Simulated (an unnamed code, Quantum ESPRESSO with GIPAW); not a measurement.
# Na₃YCl₆: the ²³Na central transition at 7.05 and 14.1 T

Na₃YCl₆ in the trigonal space group R3̄. GIPAW with PBEsol, as programmed for Quantum ESPRESSO, gave the shielding tensors, after atoms and cell had been relaxed. The field gradients at the nuclei come from a PBEsol calculation by the unnamed code on the same atoms. A straight line, fitted to 4 measured shifts of other solids with a scatter of 2.1 ppm, turns shielding into shift; the zero is Na⁺ in water. ²³Na has spin 3/2. Drawn is its central transition under fast spinning, to second order in the quadrupolar coupling, with 0.25 ppm of broadening; dotted lines mark the isotropic shifts.

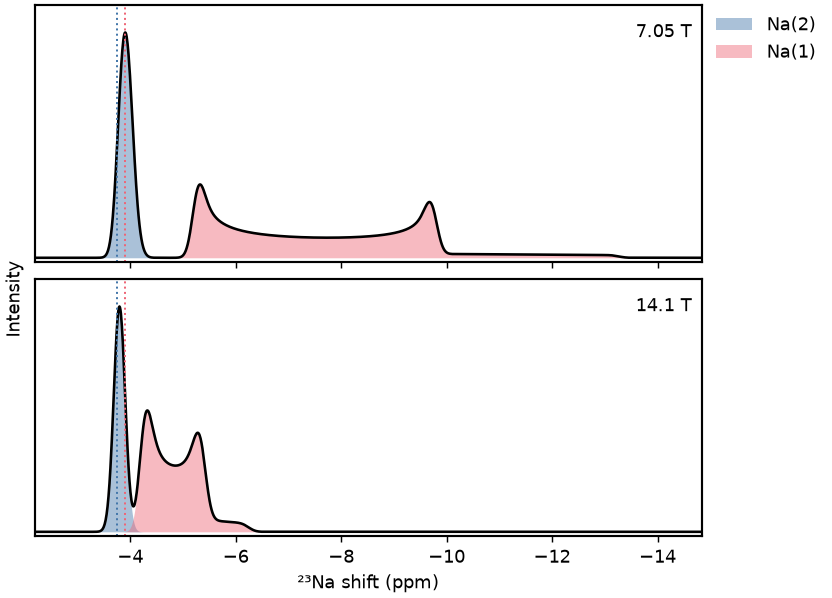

| site | neighbours | atoms in the computed cell | shift (ppm) | C_Q (MHz) | η |
| --- | --- | --- | --- | --- | --- |
| Na(2) | six Cl at 2.80 Å | 1 | −3.8 | 0.20 | 0.00 |
| Na(1) | six Cl at 2.74 to 2.95 Å | 2 | −3.9 | 0.97 | 0.00 |

Each site gives one such line: its steps and horns come from crystallites in all orientations, not from several sites. The second-order effect pulls the line to the right of its isotropic position, the centre of gravity of Na(1) by 3.7 ppm at 7.05 T and by 0.9 ppm at 14.1 T. In ppm it falls with the square of the field, so the width shrinks by the same factor, 4.0. Na(1) has the larger coupling and therefore the broader line of the two. NMR of Na₃YCl₆ has been measured on another structure (P2₁/c).

Measured cost of this study's runs, whether or not they are used above (PBEsol, Na3YCl6, 10 atoms, k-mesh 3×3×3), on shared hosts:

| program | run | cutoff | hardware | wall time |
| --- | --- | --- | --- | --- |
| unnamed code | SCF and fields at the nuclei | 420 eV | 4 threads of AMD EPYC 9R45 (Zen 5) | 0.63 s |

Each time is that of one step. Some steps read the files of earlier runs, which need not all be listed here.

[This study's Quantum ESPRESSO runs used a patched development version (8.0dev).]
